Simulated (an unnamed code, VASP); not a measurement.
## AlHO2 (delta-AlOOH): VASP beside the unnamed code

One calculation is typed for both programs; each brings its own data sets and cutoff. How far apart do they land?

Calculated with the unnamed code; plane waves, with VASP 6.6.1 beside it; single point at LDA.

### 1. Set-up

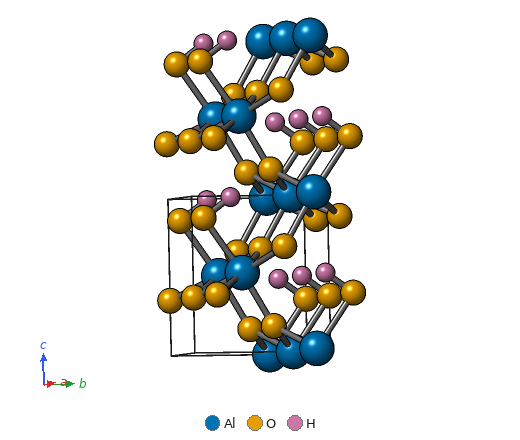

The starting structure, seen slightly off an axis (aluminium blue, oxygen orange, hydrogen pink). 2×1×2 cells are drawn. Some periodic images of atoms are drawn too.

### 2. The unnamed code: single point, LDA

The unnamed code runs on its default PAW (the set named soft_2) files.

A single point gives forces, pressure and levels at one fixed geometry, so differences don't come from the geometry; what else differs is listed under the comparison.

File input.yaml:

```yaml
crystal:
  lattice:
    - [2.83203, 0.0, 0.0]
    - [0.0, 4.22417, 0.0]
    - [0.0, 0.0, 4.71247]
  atoms:
    - { symbol: Al, position: [0.5, 0.2749, 0.5] }
    - { symbol: Al, position: [0.0, 0.7251, 0.0] }
    - { symbol: O, position: [0.5, 0.9992, 0.853] }
    - { symbol: O, position: [0.0, 0.0008, 0.353] }
    - { symbol: O, position: [0.5, 0.4987, 0.156] }
    - { symbol: O, position: [0.0, 0.5013, 0.656] }
    - { symbol: H, position: [0.5, 0.1998, 0.9834] }
    - { symbol: H, position: [0.0, 0.8002, 0.4834] }
hamiltonian:
  xc: lda
  pseudopotentials: { kind: paw }
kpoints:
  mp_grid: { grid: [7, 5, 4] }
scf:
  occupations: { method: gaussian, width: 0.01 }
  n_extra_bands: 6
output:
  forces: true
  stress: true
  eigenvalues: true
```

Launch:

```sh
> dft run input.yaml --threads 4 --pin off --max-ram 9216MiB --backend cpu --events-out ev --progress --plain --runs-dir out
```

Numbers of over 12 decimals in the logs are rounded to 6 here.

The program printed:

```text
scf.n_extra_bands = 6 over 16 filled bands (N_el = 32.0): the run solves 22 bands
Engine: dft, aarch64-unknown-linux-gnu
Pseudopotentials: kind: paw
Pseudopotential: Al, paw, valence charge 3, recommended cutoff 420 eV (normal), Al.paw
Pseudopotential: O, paw, valence charge 6, recommended cutoff 420 eV (normal), O.paw
Pseudopotential: H, paw, valence charge 1, recommended cutoff 420 eV (normal), H.paw
Functional definition: SPW92
  exchange = slater_x
  correlation = pw_c
Crystal: 8 atoms, lattice volume = 56.375 Å³
Basis set: ecut = 420 eV, 1113 PW (Γ)
Bands: 22, of which v1, the nominal top of the filled ones, is band 16 counted from 1 (15 counted from 0)
Symmetry: 4 space group operations
Space group: Pmn21 (ITA 31), of the structure as read, at distance tolerance 3.8e-5 Å
k-points: 36 of 140 (time reversal used)
Non-local potential: Al, projectors of the file, l = 0: 2, l = 1: 2, l = 2: 1
Non-local potential: O, projectors of the file, l = 0: 2, l = 1: 2, l = 2: 1
Non-local potential: H, projectors of the file, l = 0: 2, l = 1: 1
PAW form: soft (Blöchl's): semilocal exchange-correlation on the pseudo side does not see the compensation charge
PAW frozen core: Al, regenerated for the run's functional, and the local potential with it (the file was generated under x = pbe(κ = 0.804, μ = 0.219515), c = pbe(β = 0.066725))
PAW frozen core: O, regenerated for the run's functional, and the local potential with it (the file was generated under x = pbe(κ = 0.804, μ = 0.219515), c = pbe(β = 0.066725))
PAW one-centre angular grid: Al, 110 points (default); XC on 64 Gauss nodes
PAW one-centre angular grid: O, 110 points (default); XC on 64 Gauss nodes
PAW one-centre angular grid: H, 110 points (default); XC on 64 Gauss nodes
Initial density: superposition of atomic densities (neutral atoms: chi_scale 0, normalization atom), corrected by the library's trained network
Initial wavefunctions: pseudopotential atomic-orbital guess
Functional: x = slater, c = lda
SCF iter   1: F=—  HF=-3287.408545 eV  |F-HF|=—  |Δ(HF+E_count)|=         —  Δρ=1.49e-2  dr2=1.07e-1  ethr=1.77e-3  ⟨swp⟩=6.3  Hψ=4222  notcnv=0
preconditioner: auto → none  [insulator: Δε(μ)=5.821 eV  Ē_g=17.382 eV  σ=0.010 eV  W_gap=1.00  n_scr=10 (ndim 8)  ℏωp=28.0 eV  f_vac=0.000  D(μ)=0.00/eV (n_scr^D=0)  ε∞_Penn≈3.6]
SCF iter   2: F=—  HF=-3287.378880 eV  |F-HF|=—  |Δ(HF+E_count)|=   2.97e-2  Δρ=6.88e-3  dr2=1.20e-2  ethr=3.35e-4  ⟨swp⟩=2.5  Hψ=1688  notcnv=0  defer=64
SCF iter   3: F=—  HF=-3287.374758 eV  |F-HF|=—  |Δ(HF+E_count)|=   4.12e-3  Δρ=1.96e-3  dr2=9.27e-4  ethr=3.74e-5  ⟨swp⟩=2.0  Hψ=1343  notcnv=0  defer=64
SCF iter   4: F=—  HF=-3287.374500 eV  |F-HF|=—  |Δ(HF+E_count)|=   2.58e-4  Δρ=8.29e-4  dr2=2.93e-4  ethr=2.90e-6  ⟨swp⟩=2.0  Hψ=1312  notcnv=0  defer=64
SCF iter   5: F=—  HF=-3287.374418 eV  |F-HF|=—  |Δ(HF+E_count)|=   8.17e-5  Δρ=1.22e-4  dr2=3.63e-6  ethr=9.16e-7  ⟨swp⟩=2.0  Hψ=1230  notcnv=0  defer=64
SCF iter   6: F=—  HF=-3287.374418 eV  |F-HF|=—  |Δ(HF+E_count)|=   4.55e-7  Δρ=2.16e-5  dr2=1.12e-7  ethr=1.13e-8  ⟨swp⟩=2.2  Hψ=1195  notcnv=0  defer=64
SCF iter   7: F=-3287.374418 eV  HF=-3287.374418 eV  |F-HF|=4.67e-10  |Δ(HF+E_count)|=   1.31e-8  Δρ=2.91e-6  dr2=1.76e-9  ethr=3.13e-10  ⟨swp⟩=8.9  Hψ=3298  notcnv=0
SCF 1 converged in 7 iterations: F = -3287.374418 eV  dr2 = 1.76e-9
  greatest PAW one-centre occupation: 0.856 electrons in one spin orbital (limit 2), on the O atom at site 3 (counted from 0), in its partial waves of l = 0
SCF converged after 7 iterations
Free energy (F): -3287.374418 eV
Harris-Foulkes:  -3287.374418 eV  (|F-HF|=4.67e-10)
Internal energy: -3287.374418 eV  (E = F + TS)
E sigma→0 (E₀):  -3287.374418 eV
Fermi energy:    9.434451 eV
--- Per-component energies (eV) ---
  E_band       = -9.914171
  E_kinetic    = 789.549295
  E_local      = -1359.680531  (includes V_loc(G=0)·N_el)
  E_nonlocal   = 222.211161
  E_hartree    = 479.630462
  E_xc         = -391.859313
  E_vxc        = -461.924665  (∫ρ·V_xc dr)
  E_paw        = -1478.624785  (= ΣΔE_a)
  E_vpaw       = -159.338144  (= ΣTr[D̂ρ^β])
  E_aug_tail   = 0.008197  (compensation charges beyond the density's cutoff)
  E_ewald      = -1549.108022
  E_core_change = 0.499119  (= ΣΔE_core)
  E_smearing   = -0.000000  (= −TS)
  E_closure    = 0.000000  (closes the sum)
  Σ components = -3287.374418   (vs F -3287.374418, Δ=0.00e0)
--- Forces (eV/Å), atoms counted from 1 ---
  atom   1  Al     0.00000000    -0.16252890    -0.11485713
  atom   2  Al     0.00000000     0.16252890    -0.11485713
  atom   3  O      0.00000000     0.01853168     0.03111831
  atom   4  O      0.00000000    -0.01853168     0.03111831
  atom   5  O      0.00000000    -0.15589309    -0.00356842
  atom   6  O      0.00000000     0.15589309    -0.00356842
  atom   7  H      0.00000000     0.06610305     0.08731366
  atom   8  H      0.00000000    -0.06610305     0.08731366
  max |Σ_I F_I| component: 1.28e-5 eV/Å
--- Stress (GPa, compression-positive) ---
       -4.483586       0.000000       0.000000
        0.000000      -6.245050       0.000000
        0.000000       0.000000      -5.378892
  P = ⅓ Tr σ = -5.3692 GPa (-53.692 kbar)
--- Band table (eV; the first three rows and the last of 36) ---
  k-point 0: bands = [... 12 lower, 5.4134, 5.8751, 6.2387, 6.4516, 12.4173, 15.3862, 15.5326, 16.9965, ... 2 higher]
  k-point 1: bands = [... 12 lower, 5.5053, 5.6675, 5.8682, 6.0466, 13.3383, 15.7092, 16.3698, 16.7731, ... 2 higher]
  k-point 2: bands = [... 12 lower, 5.5216, 5.5216, 5.7136, 5.7136, 15.0144, 15.0144, 17.2107, 17.2107, ... 2 higher]
  k-point 35: bands = [... 12 lower, 4.6944, 4.6944, 5.7304, 5.7304, 15.6665, 15.6665, 16.6833, 16.6833, ... 2 higher]
```

It took 2.1 s on 4 threads of Arm Neoverse N1, shared host; peak memory 0.32 GiB.

Reading the cycles: dr2 is the Hartree energy of the density residual (eV), the measure of convergence; HF is the Harris–Foulkes estimate of the energy, which meets the free energy F at convergence.

The run ends at a pressure of -5.37 GPa, with forces up to 0.20 eV/Å.

### 3. VASP: single point, LDA

The same cell, functional (in two slightly different forms), mesh and smearing now go to VASP, with its own data sets and cutoff.

Lines of VASP's logs that name or quote its potential files are left out.

File INCAR:

```
SYSTEM = AlHO2
PREC = Accurate
ENCUT = 520
EDIFF = 1E-07
NELM = 100
ISMEAR = 0
SIGMA = 0.01
LREAL = .FALSE.
ALGO = Normal
GGA = CA
NBANDS = 24
LORBIT = 11
LWAVE = .FALSE.
LCHARG = .FALSE.
KPAR = 4
```

File POSCAR:

```
AlHO2
1.0
    2.8320300000      0.0000000000      0.0000000000
    0.0000000000      4.2241700000      0.0000000000
    0.0000000000      0.0000000000      4.7124700000
Al O H
2 4 2
Direct
    0.5000000000      0.2749000000      0.5000000000
    0.0000000000      0.7251000000      0.0000000000
    0.5000000000      0.9992000000      0.8530000000
    0.0000000000      0.0008000000      0.3530000000
    0.5000000000      0.4987000000      0.1560000000
    0.0000000000      0.5013000000      0.6560000000
    0.5000000000      0.1998000000      0.9834000000
    0.0000000000      0.8002000000      0.4834000000
```

File KPOINTS:

```
Automatic mesh
0
Gamma
7 5 4
0 0 0
```

Potentials, in the order of the species: Al, O and H (PBE family, release 64).

Launch:

```sh
> mpirun -np 4 vasp_std
```

The program printed:

```text
[banner, memory and clock lines left out]
running    4 mpi-ranks, on    1 nodes
 distrk:  each k-point on    1 cores,    4 groups
 distr:  one band on    1 cores,    1 groups

 POSCAR found type information on POSCAR AlO H
 POSCAR found :  3 types and       8 ions
|                                                                             |
|               ----> ADVICE to this user running VASP <----                  |
|                                                                             |
|     You enforced a specific xc type in the INCAR file but a different       |
|     [... a line on the potential file left out ...]
|     I HOPE YOU KNOW WHAT YOU ARE DOING!                                     |
|                                                                             |

 LDA part: xc-table for (Slater(with rela. corr.)+CA(PZ))
 , standard interpolation
 POSCAR, INCAR and KPOINTS ok, starting setup
 FFT: planning ... GRIDC
 FFT: planning ... GRID_SOFT
 FFT: planning ... GRID
 WAVECAR not read
 entering main loop
       N       E                     dE             d eps       ncg     rms          rms(c)
DAV:   1     0.130810444887E+03    0.13081E+03   -0.17074E+04  1728   0.127E+03
DAV:   2    -0.547903638615E+02   -0.18560E+03   -0.17941E+03  2240   0.273E+02
DAV:   3    -0.621174371175E+02   -0.73271E+01   -0.73067E+01  2296   0.550E+01
DAV:   4    -0.621668983530E+02   -0.49461E-01   -0.49457E-01  1904   0.526E+00
DAV:   5    -0.621674357018E+02   -0.53735E-03   -0.53732E-03  2296   0.545E-01    0.130E+01
DAV:   6    -0.575299553788E+02    0.46375E+01   -0.14539E+01  2192   0.253E+01    0.432E+00
DAV:   7    -0.574892972542E+02    0.40658E-01   -0.76439E-01  2008   0.495E+00    0.261E+00
DAV:   8    -0.574407436158E+02    0.48554E-01   -0.95453E-02  2224   0.253E+00    0.543E-01
DAV:   9    -0.574348386685E+02    0.59049E-02   -0.17127E-02  2224   0.108E+00    0.175E-01
DAV:  10    -0.574351140991E+02   -0.27543E-03   -0.21396E-03  1960   0.317E-01    0.124E-01
DAV:  11    -0.574350635313E+02    0.50568E-04   -0.43020E-04  2208   0.181E-01    0.265E-02
DAV:  12    -0.574350592120E+02    0.43193E-05   -0.40349E-05  2296   0.678E-02    0.803E-03
DAV:  13    -0.574350594763E+02   -0.26433E-06   -0.10708E-05  2024   0.226E-02    0.364E-03
DAV:  14    -0.574350592834E+02    0.19295E-06   -0.85977E-07  2176   0.912E-03    0.904E-04
DAV:  15    -0.574350592923E+02   -0.89383E-08   -0.17312E-07  1232   0.306E-03
   1 F= -.57435059E+02 E0= -.57435059E+02  d E =-.191368E-18
```

OUTCAR, selected parts (step 3):

```text
ion  position               nearest neighbor table
   1  0.500  0.275  0.500-   6 1.86   6 1.86   5 1.88   4 1.96   4 1.96   3 2.03   2 3.34   2 3.34
                             2 3.34   2 3.34
   2  0.000  0.725  0.000-   5 1.86   5 1.86   6 1.88   3 1.96   3 1.96   4 2.03   1 3.34   1 3.34
                             1 3.34   1 3.34
   3  0.500  0.999  0.853-   7 1.05   2 1.96   2 1.96   1 2.03
   4  0.000  0.001  0.353-   8 1.05   1 1.96   1 1.96   2 2.03
   5  0.500  0.499  0.156-   2 1.86   2 1.86   1 1.88
   6  0.000  0.501  0.656-   1 1.86   1 1.86   2 1.88
   7  0.500  0.200  0.983-   3 1.05
   8  0.000  0.800  0.483-   4 1.05

  LATTYP: Found a simple orthorhombic cell.
 ALAT       =     2.8320300000
 B/A-ratio  =     1.4915696515
 C/A-ratio  =     1.6639901413

 Subroutine GETGRP returns: Found  4 space group operations
 (whereof  2 operations were pure point group operations)

The static configuration has the point symmetry C_1h.
 The point group associated with its full space group is C_2v.

 Found     36 irreducible k-points:

   k-points           NKPTS =     36   k-points in BZ     NKDIM =     36   number of bands    NBANDS=     24

   dimension x,y,z NGX =    24 NGY =   32 NGZ =   36
   dimension x,y,z NGXF=    48 NGYF=   64 NGZF=   72

   ENCUT  =  520.0 eV  38.22 Ry    6.18 a.u.   5.27  7.85  8.76*2*pi/ulx,y,z

   NELECT =      32.0000    total number of electrons

 k-points in reciprocal lattice and weights: Automatic mesh
   0.00000000  0.00000000  0.00000000       0.007
   0.14285714  0.00000000  0.00000000       0.014
   0.28571429  0.00000000  0.00000000       0.014
   0.42857143  0.00000000  0.00000000       0.014
   0.00000000  0.20000000  0.00000000       0.014
   0.14285714  0.20000000  0.00000000       0.029
   0.28571429  0.20000000  0.00000000       0.029
   0.42857143  0.20000000  0.00000000       0.029
   0.00000000  0.40000000  0.00000000       0.014
[...]
0.28571429  0.40000000  0.50000000       0.029
   0.42857143  0.40000000  0.50000000       0.029

 average (electrostatic) potential at core
       1 -72.1430       2 -72.1430       3 -68.8346       4 -68.8346       5 -67.9234
       6 -67.9234       7 -31.3306       8 -31.3306

 E-fermi :   4.8183

 k-point     1 :       0.0000    0.0000    0.0000
  band No.  band energies     occupation
    ...
     12       3.6076      2.00000
     13       3.7278      2.00000
     14       4.1846      2.00000
     15       4.5450      2.00000
     16       4.7608      2.00000
     17      10.7444      0.00000
     18      13.6980      0.00000
     19      13.8241      0.00000
     20      15.3013      0.00000
     21      16.0770      0.00000
    ...

 k-point     2 :       0.1429    0.0000    0.0000
  band No.  band energies     occupation
    ...
     12       3.0040      2.00000
     13       3.1895      2.00000
     14       3.5400      2.00000
     15       4.4516      2.00000
     16       4.6164      2.00000
     17      11.5847      0.00000
     18      14.5275      0.00000
     19      14.6924      0.00000
     20      15.8684      0.00000
     21      16.0012      0.00000
    ...

 k-point     3 :       0.2857    0.0000    0.0000
  band No.  band energies     occupation
    ...
     12       2.2562      2.00000
     13       2.3317      2.00000
     14       2.7957      2.00000
     15       4.1465      2.00000
     16       4.1611      2.00000
     17      13.2285      0.00000
     18      15.1207      0.00000
     19      16.2479      0.00000
     20      16.2808      0.00000
     21      17.1283      0.00000
    ...

  Total       -1.1543750     -1.7759408     -1.5539146      0.0000000      0.0000000      0.0000000
  in kB      -32.8072360    -50.4720831    -44.1621182      0.0000000      0.0000000      0.0000000
  external PRESSURE =     -42.4804791 kB  Pullay stress =       0.0000000 kB

  energy-cutoff  :      520.00
  volume of cell :       56.38
      direct lattice vectors                 reciprocal lattice vectors
     2.832030000  0.000000000  0.000000000     0.353103604  0.000000000  0.000000000
     0.000000000  4.224170000  0.000000000     0.000000000  0.236732897  0.000000000
     0.000000000  0.000000000  4.712470000     0.000000000  0.000000000  0.212202942

 POSITION                                       TOTAL-FORCE (eV/Angst)
 -----------------------------------------------------------------------------------
      1.41602      1.16122      2.35623         0.000000     -0.209275     -0.124032
      0.00000      3.06295      0.00000         0.000000      0.209275     -0.124032
      1.41602      4.22079      4.01974         0.000000     -0.031415     -0.035229
      0.00000      0.00338      1.66350         0.000000      0.031415     -0.035229
      1.41602      2.10659      0.73515         0.000000     -0.199967      0.001846
      0.00000      2.11758      3.09138         0.000000      0.199967      0.001846
      1.41602      0.84399      4.63424         0.000000      0.169877      0.157415
      0.00000      3.38018      2.27801         0.000000     -0.169877      0.157415
 -----------------------------------------------------------------------------------
    total drift:                                0.000000      0.000000      0.000251

  FREE ENERGIE OF THE ION-ELECTRON SYSTEM (eV)
  ---------------------------------------------------
  free  energy   TOTEN  =       -57.4350592923 eV

  energy  without entropy=      -57.4350592923  energy(sigma->0) =      -57.43505929

 total charge
# of ion       s       p       d       tot
------------------------------------------
    1        0.305   0.397   0.000   0.702
    2        0.305   0.397   0.000   0.702
    3        1.539   3.626   0.000   5.165
    4        1.539   3.626   0.000   5.165
    5        1.534   3.614   0.000   5.148
    6        1.534   3.614   0.000   5.148
    7        0.523   0.114   0.000   0.637
    8        0.523   0.114   0.000   0.637
--------------------------------------------------
tot          7.803  15.502   0.000  23.305

[... 3 further parts left out ...]
```

The run ends at a pressure of -4.25 GPa, with forces up to 0.24 eV/Å.

### 4. Differences

Known differences besides the PAW data sets themselves: the two LDA forms differ slightly; the cutoff is 420 eV in the unnamed code and 520 eV in VASP; the unnamed code makes its cores anew for this functional, VASP keeps those of its PBE data sets. Total energies have different zeros and are not compared.

Both answers:

```csv
quantity,unnamed code,VASP,difference
pressure (GPa),-5.37,-4.25,-1.12
gap on the k mesh (eV),5.966,5.984,-0.018
```

Forces (eV/Å; atoms numbered as in POSCAR):

```csv
atom,"unnamed code x, y, z","VASP x, y, z"
Al1,"0.000, -0.163, -0.115","0.000, -0.209, -0.124"
Al2,"0.000, 0.163, -0.115","0.000, 0.209, -0.124"
O3,"0.000, 0.019, 0.031","0.000, -0.031, -0.035"
O4,"0.000, -0.019, 0.031","0.000, 0.031, -0.035"
O5,"0.000, -0.156, -0.004","0.000, -0.200, 0.002"
O6,"0.000, 0.156, -0.004","0.000, 0.200, 0.002"
H7,"0.000, 0.066, 0.087","0.000, 0.170, 0.157"
H8,"0.000, -0.066, 0.087","0.000, -0.170, 0.157"
```

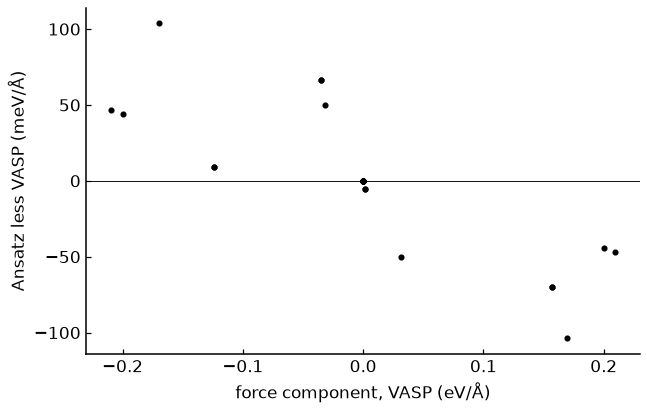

Difference of the force components against their size.

The forces differ by 47 meV/Å r.m.s., which is 41.6 % of the r.m.s. force of 0.11 eV/Å (both taken over all components). The unnamed code's pressure holds a Pulay correction of 1.29 GPa; VASP's holds none.

### 5. What moves the difference

The difference is large enough to ask for its cause, so further runs change the set-up of one program at a time, as the table lists.

```csv
run,r.m.s. force difference (meV/Å)
as above,47
"cores kept as stored, as VASP does, whose cores stay as stored",45
The unnamed code's larger PAW set (cutoff 1050 eV),40
norm-conserving potentials (cutoff 1143 eV),72
```

Wall times of the further runs, in the table's order: the unnamed code 2.1 s, the unnamed code 9.7 s and the unnamed code 6.8 s, on 4 threads of Arm Neoverse N1, shared host.

### 6. Results

```
r.m.s. force difference (single point, LDA) : 47 meV/Å
difference in pressure (single point, LDA)  : -1.1 GPa
```

In words: The r.m.s. force difference is 47 meV/Å (single point, LDA), beyond the 12 meV/Å picked in this series as the mark of a large difference. Also far apart in the single point, LDA pair: the difference in pressure, -1.1 GPa. For single point, LDA: no further run halves the r.m.s. force difference; only the unnamed code's side was varied. How closely two codes agree says nothing of how well the functional describes the real material.

[Lines on the potential files, build, host, timing and source positions are cut from VASP's logs without a mark.]

[Logs are printed without paths, hosts, clocks, repeated set-up lines and the standing remarks that a program may print on its own settings, such as how far it seeks lower states.]

[Hosts, paths, dates, database ids (printed as entryN), source tags and the programs' standing remarks are cut or masked in the printed files.]
